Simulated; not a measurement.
## CH6F2Si2: molecular dynamics (part 1 of 3)

The run: molecular dynamics of CH6F2Si2, SMILES FC(F)([SiH3])[SiH3]. Method and program: RKS r2SCAN-d4/def2-SVP.

The geometry comes from this level: PBE0-D4/def2-TZVP. Figures and captions count atoms from 1; the log counts them from 0 in places.

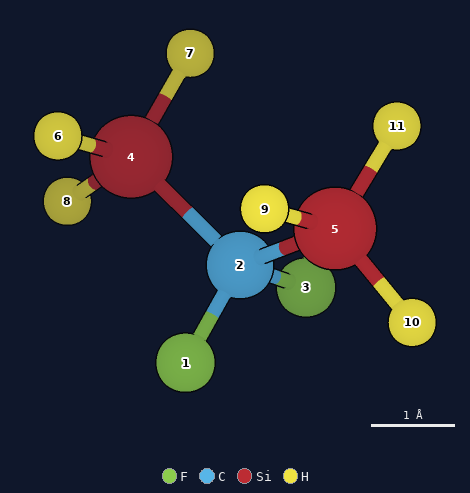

Figure 1. The input geometry (ball-and-stick view, seen at a tilt; atoms are numbered from 1 in the order of the input). Bond lengths as drawn: C–F 1.38 Å, C–Si 1.92 Å and H–Si 1.48 Å.

## Input file
```yaml
crystal:
  periodic: [false, false, false]
  atoms:
    - {symbol: F, position_ang: [0.773518, -1.036979, 1.396256]}
    - {symbol: C, position_ang: [0.299363, -0.633137, 0.162174]}
    - {symbol: F, position_ang: [0.509920, -1.694665, -0.697881]}
    - {symbol: Si, position_ang: [-1.595483, -0.348700, 0.311310]}
    - {symbol: Si, position_ang: [1.370153, 0.845997, -0.437119]}
    - {symbol: H, position_ang: [-1.822291, 0.756797, 1.274734]}
    - {symbol: H, position_ang: [-2.112063, 0.032672, -1.026387]}
    - {symbol: H, position_ang: [-2.223873, -1.604729, 0.785712]}
    - {symbol: H, position_ang: [1.184725, 1.967084, 0.517090]}
    - {symbol: H, position_ang: [2.787448, 0.413650, -0.480617]}
    - {symbol: H, position_ang: [0.893883, 1.245109, -1.784571]}
basis:
  gaussian: {orbitals: def2-SVP}
hamiltonian: {xc: {name: r2SCAN}, dispersion: d4}
md: {timestep: 0.5 fs, n_steps: 50, ensemble: nvt_nose_hoover, temperature: 500, initial_velocities: maxwell_boltzmann, seed: 267}
```

Machine: 4 threads of Arm Neoverse V2, 23 GiB of memory available, shared host.

Launch command:
```bash
dft run in.yaml --threads 4 --pin off --events-out ev --progress --plain --max-ram 10444MiB
```

## Log
```
Functional definition: r2SCAN
  name "r2SCAN"
  cite "Furness, Kaplan, Ning, Perdew & Sun, J. Phys. Chem. Lett. 11, 8208 (2020) doi:10.1021/acs.jpclett.0c02405"
  cite "Furness, Kaplan, Ning, Perdew & Sun, J. Phys. Chem. Lett. 11, 9248 (2020) doi:10.1021/acs.jpclett.0c03077"
  parent r2scan
  parameter k0 = 0.174
  parameter k1 = 0.065
  parameter a1 = 4.9479
  exchange = r2scan_x(k0 = k0, k1 = k1, a1 = a1)
  correlation = r2scan_c
1194 factors; their error is unknown
mean field evaluation 1: about -22307.1325 eV, gradient 2.6e1 eV
mean field evaluation 2: about -22307.0575 eV, gradient 2.9e1 eV
mean field evaluation 4: about -22308.4099 eV, gradient 1.6e0 eV
mean field evaluation 8: about -22308.3166 eV, gradient 2.3e-2 eV
mean field -22308.31658803 eV, -819.8155134901 hartree, gradient 1.6e-5 eV, S^2 0.000000; 0 other end points of the search recorded, 0 dependent functions left out
the calculation of the forces begins
reference -22308.31659830 eV, -819.8155138676 hartree; 29, 29 occupied and 79, 79 virtual orbitals, 1194 factors
md step     0: t =     0.00 fs  T =   500.0 K  F+E_penalty+E_count = -22308.37557246 eV  E_kin = 0.581670 eV  conserved = -22307.79390247 eV  (26 SCF iters)
these checks for a lower state are left out or cut short: starts, cluster_reference, orbital_swaps, neighbouring_geometries, increment
1194 factors; their error is unknown
mean field evaluation 16: about -22308.4111 eV, gradient 8.9e-1 eV
mean field -22308.31385302 eV, -819.8154129803 hartree, gradient 2.0e-5 eV, S^2 0.000000; 0 other end points of the search recorded, 0 dependent functions left out
the calculation of the forces begins
reference -22308.31386333 eV, -819.8154133590 hartree; 29, 29 occupied and 79, 79 virtual orbitals, 1194 factors
md step     1: t =     0.50 fs  T =   497.7 K  F+E_penalty+E_count = -22308.37282341 eV  E_kin = 0.578951 eV  conserved = -22307.79387281 eV  (30 SCF iters)
[... from here on the SCF iterations and repeated set-up lines of each step are left out, up to the last step ...]
md step     2: t =     1.00 fs  T =   484.6 K  F+E_penalty+E_count = -22308.35744832 eV  E_kin = 0.563700 eV  conserved = -22307.79374852 eV  (31 SCF iters)
md step     3: t =     1.50 fs  T =   462.2 K  F+E_penalty+E_count = -22308.33130094 eV  E_kin = 0.537741 eV  conserved = -22307.79356095 eV  (31 SCF iters)
md step     4: t =     2.00 fs  T =   433.2 K  F+E_penalty+E_count = -22308.29727995 eV  E_kin = 0.503943 eV  conserved = -22307.79334158 eV  (31 SCF iters)
md step     5: t =     2.50 fs  T =   400.3 K  F+E_penalty+E_count = -22308.25881379 eV  E_kin = 0.465703 eV  conserved = -22307.79312169 eV  (31 SCF iters)
md step     6: t =     3.00 fs  T =   366.6 K  F+E_penalty+E_count = -22308.21937796 eV  E_kin = 0.426474 eV  conserved = -22307.79292481 eV  (31 SCF iters)
md step     7: t =     3.50 fs  T =   334.7 K  F+E_penalty+E_count = -22308.18210684 eV  E_kin = 0.389373 eV  conserved = -22307.79276882 eV  (31 SCF iters)
md step     8: t =     4.00 fs  T =   306.8 K  F+E_penalty+E_count = -22308.14950153 eV  E_kin = 0.356891 eV  conserved = -22307.79266530 eV  (30 SCF iters)
md step     9: t =     4.50 fs  T =   284.3 K  F+E_penalty+E_count = -22308.12323339 eV  E_kin = 0.330693 eV  conserved = -22307.79262010 eV  (30 SCF iters)
md step    10: t =     5.00 fs  T =   267.8 K  F+E_penalty+E_count = -22308.10403415 eV  E_kin = 0.311507 eV  conserved = -22307.79263635 eV  (31 SCF iters)
md step    11: t =     5.50 fs  T =   257.1 K  F+E_penalty+E_count = -22308.09165673 eV  E_kin = 0.299091 eV  conserved = -22307.79271083 eV  (30 SCF iters)
md step    12: t =     6.00 fs  T =   251.2 K  F+E_penalty+E_count = -22308.08492099 eV  E_kin = 0.292270 eV  conserved = -22307.79283684 eV  (31 SCF iters)
md step    13: t =     6.50 fs  T =   248.5 K  F+E_penalty+E_count = -22308.08183957 eV  E_kin = 0.289074 eV  conserved = -22307.79299999 eV  (31 SCF iters)
md step    14: t =     7.00 fs  T =   246.7 K  F+E_penalty+E_count = -22308.07985165 eV  E_kin = 0.286960 eV  conserved = -22307.79318107 eV  (31 SCF iters)
md step    15: t =     7.50 fs  T =   243.4 K  F+E_penalty+E_count = -22308.07615832 eV  E_kin = 0.283158 eV  conserved = -22307.79335109 eV  (31 SCF iters)
md step    16: t =     8.00 fs  T =   236.5 K  F+E_penalty+E_count = -22308.06817335 eV  E_kin = 0.275114 eV  conserved = -22307.79347751 eV  (31 SCF iters)
md step    17: t =     8.50 fs  T =   224.4 K  F+E_penalty+E_count = -22308.05404274 eV  E_kin = 0.261005 eV  conserved = -22307.79352794 eV  (27 SCF iters)
md step    18: t =     9.00 fs  T =   206.5 K  F+E_penalty+E_count = -22308.03315997 eV  E_kin = 0.240250 eV  conserved = -22307.79347393 eV  (31 SCF iters)
md step    19: t =     9.50 fs  T =   183.9 K  F+E_penalty+E_count = -22308.00656597 eV  E_kin = 0.213896 eV  conserved = -22307.79330799 eV  (30 SCF iters)
md step    20: t =    10.00 fs  T =   158.8 K  F+E_penalty+E_count = -22307.97704774 eV  E_kin = 0.184709 eV  conserved = -22307.79304857 eV  (31 SCF iters)
md step    21: t =    10.50 fs  T =   134.8 K  F+E_penalty+E_count = -22307.94881322 eV  E_kin = 0.156844 eV  conserved = -22307.79274544 eV  (31 SCF iters)
md step    22: t =    11.00 fs  T =   116.1 K  F+E_penalty+E_count = -22307.92669600 eV  E_kin = 0.135063 eV  conserved = -22307.79247126 eV  (30 SCF iters)
md step    23: t =    11.50 fs  T =   106.3 K  F+E_penalty+E_count = -22307.91502567 eV  E_kin = 0.123624 eV  conserved = -22307.79230120 eV  (31 SCF iters)
md step    24: t =    12.00 fs  T =   107.6 K  F+E_penalty+E_count = -22307.91647223 eV  E_kin = 0.125147 eV  conserved = -22307.79228720 eV  (31 SCF iters)
md step    25: t =    12.50 fs  T =   120.2 K  F+E_penalty+E_count = -22307.93125394 eV  E_kin = 0.139851 eV  conserved = -22307.79243746 eV  (31 SCF iters)
md step    26: t =    13.00 fs  T =   142.2 K  F+E_penalty+E_count = -22307.95701227 eV  E_kin = 0.165423 eV  conserved = -22307.79271283 eV  (31 SCF iters)
md step    27: t =    13.50 fs  T =   169.9 K  F+E_penalty+E_count = -22307.98940730 eV  E_kin = 0.197602 eV  conserved = -22307.79304210 eV  (30 SCF iters)
md step    28: t =    14.00 fs  T =   198.8 K  F+E_penalty+E_count = -22308.02320662 eV  E_kin = 0.231235 eV  conserved = -22307.79334806 eV  (30 SCF iters)
md step    29: t =    14.50 fs  T =   224.7 K  F+E_penalty+E_count = -22308.05348202 eV  E_kin = 0.261457 eV  conserved = -22307.79357049 eV  (30 SCF iters)
md step    30: t =    15.00 fs  T =   244.7 K  F+E_penalty+E_count = -22308.07655946 eV  E_kin = 0.284621 eV  conserved = -22307.79367898 eV  (30 SCF iters)
md step    31: t =    15.50 fs  T =   256.8 K  F+E_penalty+E_count = -22308.09052149 eV  E_kin = 0.298804 eV  conserved = -22307.79367348 eV  (31 SCF iters)
md step    32: t =    16.00 fs  T =   261.2 K  F+E_penalty+E_count = -22308.09524690 eV  E_kin = 0.303856 eV  conserved = -22307.79357651 eV  (31 SCF iters)
md step    33: t =    16.50 fs  T =   258.8 K  F+E_penalty+E_count = -22308.09210456 eV  E_kin = 0.301111 eV  conserved = -22307.79341766 eV  (31 SCF iters)
md step    34: t =    17.00 fs  T =   251.8 K  F+E_penalty+E_count = -22308.08348373 eV  E_kin = 0.292920 eV  conserved = -22307.79322935 eV  (30 SCF iters)
md step    35: t =    17.50 fs  T =   242.5 K  F+E_penalty+E_count = -22308.07228377 eV  E_kin = 0.282148 eV  conserved = -22307.79304193 eV  (28 SCF iters)
md step    36: t =    18.00 fs  T =   233.6 K  F+E_penalty+E_count = -22308.06144639 eV  E_kin = 0.271716 eV  conserved = -22307.79287682 eV  (30 SCF iters)
md step    37: t =    18.50 fs  T =   227.1 K  F+E_penalty+E_count = -22308.05358483 eV  E_kin = 0.264219 eV  conserved = -22307.79275148 eV  (31 SCF iters)
md step    38: t =    19.00 fs  T =   224.9 K  F+E_penalty+E_count = -22308.05070044 eV  E_kin = 0.261651 eV  conserved = -22307.79267660 eV  (32 SCF iters)
md step    39: t =    19.50 fs  T =   228.0 K  F+E_penalty+E_count = -22308.05399409 eV  E_kin = 0.265212 eV  conserved = -22307.79265918 eV  (32 SCF iters)
md step    40: t =    20.00 fs  T =   236.6 K  F+E_penalty+E_count = -22308.06375294 eV  E_kin = 0.275192 eV  conserved = -22307.79270168 eV  (32 SCF iters)
md step    41: t =    20.50 fs  T =   250.1 K  F+E_penalty+E_count = -22308.07931261 eV  E_kin = 0.290936 eV  conserved = -22307.79280130 eV  (30 SCF iters)
md step    42: t =    21.00 fs  T =   267.2 K  F+E_penalty+E_count = -22308.09909888 eV  E_kin = 0.310884 eV  conserved = -22307.79294980 eV  (31 SCF iters)
md step    43: t =    21.50 fs  T =   286.0 K  F+E_penalty+E_count = -22308.12076098 eV  E_kin = 0.332702 eV  conserved = -22307.79313359 eV  (31 SCF iters)
md step    44: t =    22.00 fs  T =   303.9 K  F+E_penalty+E_count = -22308.14140855 eV  E_kin = 0.353521 eV  conserved = -22307.79333128 eV  (31 SCF iters)
md step    45: t =    22.50 fs  T =   318.3 K  F+E_penalty+E_count = -22308.15796589 eV  E_kin = 0.370295 eV  conserved = -22307.79351227 eV  (31 SCF iters)
md step    46: t =    23.00 fs  T =   326.9 K  F+E_penalty+E_count = -22308.16764332 eV  E_kin = 0.380259 eV  conserved = -22307.79364395 eV  (31 SCF iters)
md step    47: t =    23.50 fs  T =   327.9 K  F+E_penalty+E_count = -22308.16846997 eV  E_kin = 0.381469 eV  conserved = -22307.79369301 eV  (31 SCF iters)
md step    48: t =    24.00 fs  T =   320.9 K  F+E_penalty+E_count = -22308.15981651 eV  E_kin = 0.373311 eV  conserved = -22307.79363273 eV  (31 SCF iters)
md step    49: t =    24.50 fs  T =   306.8 K  F+E_penalty+E_count = -22308.14277597 eV  E_kin = 0.356875 eV  conserved = -22307.79345682 eV  (30 SCF iters)
these checks for a lower state are left out or cut short: starts, cluster_reference, orbital_swaps, neighbouring_geometries, increment
1194 factors; their error is unknown
mean field -22308.06183933 eV, -819.8061516481 hartree, gradient 2.2e-5 eV, S^2 0.000000; 0 other end points of the search recorded, 0 dependent functions left out
the calculation of the forces begins
reference -22308.06184965 eV, -819.8061520274 hartree; 29, 29 occupied and 79, 79 virtual orbitals, 1194 factors
1194 factors; their error is unknown
mean field evaluation 416: about -22308.0618 eV, gradient 1.4e-4 eV
mean field -22308.06183933 eV, -819.8061516481 hartree, gradient 2.2e-5 eV, S^2 0.000000; 1 other end points of the search recorded, 0 dependent functions left out
the calculation of the forces begins
reference -22308.06184965 eV, -819.8061520274 hartree; 29, 29 occupied and 79, 79 virtual orbitals, 1194 factors
md step    50: t =    25.00 fs  T =   288.0 K  F+E_penalty+E_count = -22308.12023091 eV  E_kin = 0.335012 eV  conserved = -22307.79318744 eV  (27 SCF iters)
```

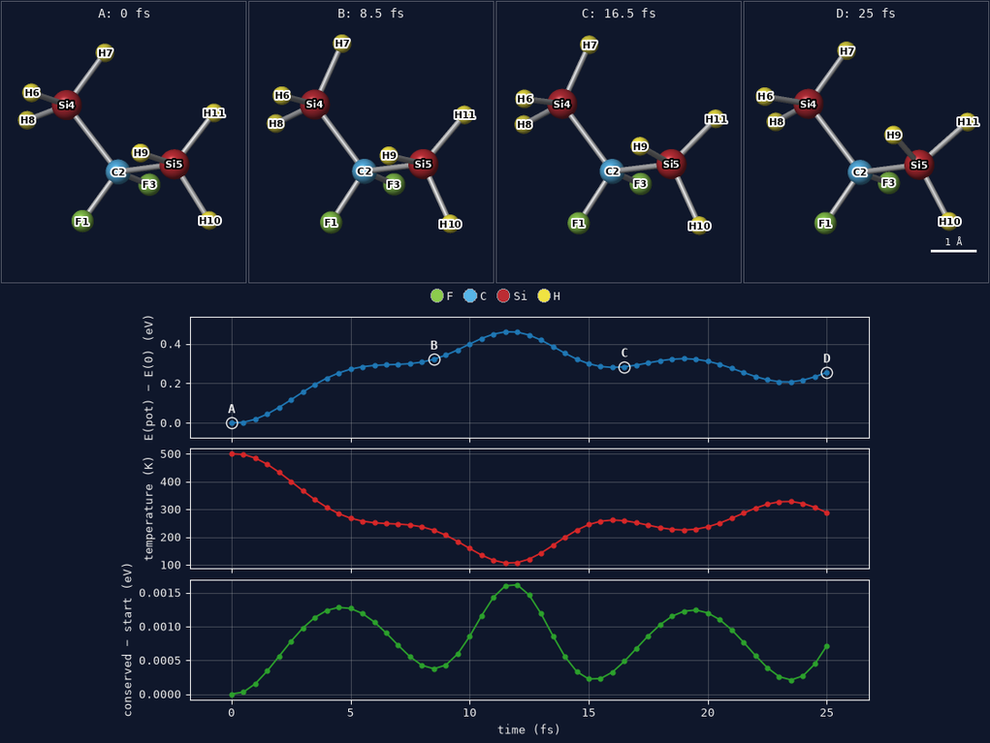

Figure 2. Frames of the molecular dynamics (ball-and-stick, seen at a tilt) above the curves, on which the letters mark them. The trajectory kept here has 51 frames over 25 fs. The temperature starts at 500 K, ranges from 106 to 500 K and averages 251 K over the second half. The potential energy ends 0.255 eV above its first value. The conserved quantity stays within 0.0016 eV. After an unweighted best fit of the last frame on the first, the root-mean-square displacement is 0.19 Å, and H9 has moved furthest (0.35 Å).

```
Total energy: -22308.12024123 eV, -819.8082978784 hartree
Atom 0 at     0.803588    -1.093511     1.398015 Å, force    -0.154489     0.691381     0.025649 eV/Å
Atom 1 at     0.323072    -0.591763     0.194950 Å, force    -0.640132    -0.446743    -0.030547 eV/Å
Atom 2 at     0.446154    -1.682327    -0.664016 Å, force     0.219473     0.283934    -0.480967 eV/Å
Atom 3 at    -1.635609    -0.367803     0.303883 Å, force     0.997964     0.067194    -0.320396 eV/Å
Atom 4 at     1.422807     0.884437    -0.453200 Å, force    -1.121772    -0.215120    -0.775557 eV/Å
Atom 5 at    -1.933746     0.533895     1.421883 Å, force    -0.219595     0.538186     0.127242 eV/Å
Atom 6 at    -2.176480     0.003119    -1.050828 Å, force     0.134334     0.186520     0.315506 eV/Å
Atom 7 at    -2.144413    -1.675723     0.657807 Å, force    -0.279652    -0.789634     0.162793 eV/Å
Atom 8 at     1.008713     2.174857     0.153167 Å, force     0.209245    -0.018339     0.451866 eV/Å
Atom 9 at     2.796331     0.460460    -0.388151 Å, force     1.030524    -0.061327     0.401843 eV/Å
Atom 10 at     1.160918     1.115158    -1.914903 Å, force    -0.175900    -0.236051     0.122569 eV/Å
Dipole moment:    -0.121918     0.367166    -0.040603 e Å
```

## Trajectory as extended XYZ (Å, eV, eV/Å), 51 frames, from step=0 to step=50
```
11
Properties=species:S:1:pos:R:3:forces:R:3 step=0 time_fs=0.0 energy=-22308.37557 temperature=500.0
F     0.7735   -1.0370    1.3963    0.0600   0.0142   0.2603
C     0.2994   -0.6331    0.1622   -0.0480   0.1028  -0.0262
F     0.5099   -1.6947   -0.6979   -0.0016  -0.1393  -0.2284
Si   -1.5955   -0.3487    0.3113    0.0665  -0.0329   0.0020
Si    1.3702    0.8460   -0.4371   -0.0196  -0.0676   0.0237
H    -1.8223    0.7568    1.2747   -0.0374   0.0905   0.0939
H    -2.1121    0.0327   -1.0264   -0.0639   0.0242  -0.1171
H    -2.2239   -1.6047    0.7857   -0.0508  -0.1030   0.0387
H     1.1847    1.9671    0.5171    0.0028   0.1066   0.0837
H     2.7874    0.4137   -0.4806    0.1157  -0.0359  -0.0033
H     0.8939    1.2451   -1.7846   -0.0238   0.0404  -0.1273
11
Properties=species:S:1:pos:R:3:forces:R:3 step=1 time_fs=0.5 energy=-22308.37282 temperature=497.7
F     0.7749   -1.0401    1.3946    0.0298   0.0567   0.2915
C     0.2982   -0.6315    0.1639    0.0143   0.1036  -0.0446
F     0.5083   -1.6927   -0.6936    0.0070  -0.1961  -0.3170
Si   -1.5956   -0.3499    0.3092   -0.0887  -0.0346   0.2291
Si    1.3705    0.8473   -0.4388    0.2515  -0.1316   0.1418
H    -1.8167    0.7652    1.2774   -0.0229  -0.0514   0.0067
H    -2.1307    0.0453   -1.0179   -0.0276  -0.0111  -0.1226
H    -2.2238   -1.6178    0.7906    0.0350   0.0922  -0.0362
H     1.1906    1.9669    0.5233   -0.0164   0.0792   0.0162
H     2.8058    0.4159   -0.4637   -0.1737   0.0329  -0.0351
H     0.8939    1.2358   -1.7885   -0.0083   0.0602  -0.1300
11
Properties=species:S:1:pos:R:3:forces:R:3 step=2 time_fs=1.0 energy=-22308.35745 temperature=484.6
F     0.7763   -1.0431    1.3930   -0.0005   0.1000   0.3222
C     0.2970   -0.6298    0.1656    0.0770   0.1028  -0.0618
F     0.5067   -1.6909   -0.6894    0.0153  -0.2519  -0.4052
Si   -1.5958   -0.3511    0.3071   -0.2388  -0.0267   0.4362
Si    1.3710    0.8485   -0.4404    0.4975  -0.1830   0.2606
H    -1.8111    0.7734    1.2802   -0.0106  -0.1868  -0.0755
H    -2.1495    0.0580   -1.0097    0.0128  -0.0491  -0.1178
H    -2.2236   -1.6306    0.7953    0.1130   0.2740  -0.1070
H     1.1964    1.9670    0.5296   -0.0350   0.0497  -0.0532
H     2.8237    0.4182   -0.4468   -0.4395   0.0930  -0.0724
H     0.8939    1.2266   -1.7927    0.0087   0.0779  -0.1261
11
Properties=species:S:1:pos:R:3:forces:R:3 step=3 time_fs=1.5 energy=-22308.33130 temperature=462.2
F     0.7778   -1.0462    1.3914   -0.0306   0.1437   0.3524
C     0.2958   -0.6281    0.1673    0.1393   0.1006  -0.0783
F     0.5050   -1.6890   -0.6853    0.0234  -0.3064  -0.4928
Si   -1.5959   -0.3523    0.3051   -0.3800  -0.0081   0.6186
Si    1.3714    0.8498   -0.4421    0.7108  -0.2219   0.3764
H    -1.8055    0.7813    1.2827   -0.0009  -0.3112  -0.1493
H    -2.1682    0.0705   -1.0018    0.0570  -0.0894  -0.1042
H    -2.2232   -1.6428    0.7999    0.1807   0.4363  -0.1712
H     1.2021    1.9671    0.5358   -0.0533   0.0203  -0.1221
H     2.8405    0.4208   -0.4302   -0.6734   0.1425  -0.1139
H     0.8939    1.2176   -1.7972    0.0270   0.0936  -0.1156
11
Properties=species:S:1:pos:R:3:forces:R:3 step=4 time_fs=2.0 energy=-22308.29728 temperature=433.2
F     0.7792   -1.0493    1.3899   -0.0602   0.1877   0.3823
C     0.2946   -0.6264    0.1690    0.2001   0.0974  -0.0942
F     0.5034   -1.6872   -0.6812    0.0315  -0.3596  -0.5794
Si   -1.5961   -0.3536    0.3031   -0.5091   0.0208   0.7736
Si    1.3719    0.8510   -0.4436    0.8875  -0.2499   0.4859
H    -1.8000    0.7883    1.2849    0.0055  -0.4207  -0.2117
H    -2.1868    0.0828   -0.9941    0.1044  -0.1314  -0.0839
H    -2.2223   -1.6540    0.8040    0.2364   0.5749  -0.2271
H     1.2076    1.9673    0.5417   -0.0716  -0.0070  -0.1886
H     2.8558    0.4237   -0.4138   -0.8709   0.1806  -0.1582
H     0.8939    1.2088   -1.8020    0.0464   0.1072  -0.0987
11
Properties=species:S:1:pos:R:3:forces:R:3 step=5 time_fs=2.5 energy=-22308.25881 temperature=400.3
F     0.7806   -1.0523    1.3885   -0.0890   0.2318   0.4120
C     0.2935   -0.6247    0.1706    0.2586   0.0934  -0.1099
F     0.5018   -1.6854   -0.6771    0.0396  -0.4112  -0.6649
Si   -1.5964   -0.3548    0.3011   -0.6236   0.0591   0.9005
Si    1.3725    0.8522   -0.4452    1.0261  -0.2689   0.5861
H    -1.7944    0.7944    1.2866    0.0084  -0.5131  -0.2609
H    -2.2051    0.0948   -0.9867    0.1540  -0.1743  -0.0593
H    -2.2209   -1.6638    0.8075    0.2792   0.6874  -0.2736
H     1.2131    1.9675    0.5471   -0.0901  -0.0303  -0.2505
H     2.8690    0.4270   -0.3977   -1.0298   0.2071  -0.2035
H     0.8941    1.2003   -1.8070    0.0666   0.1189  -0.0760
```

The run behind this (11 atoms in its input) took 1.7 min on 4 threads of Arm Neoverse V2. The machine was shared with other jobs. The program was a development build.
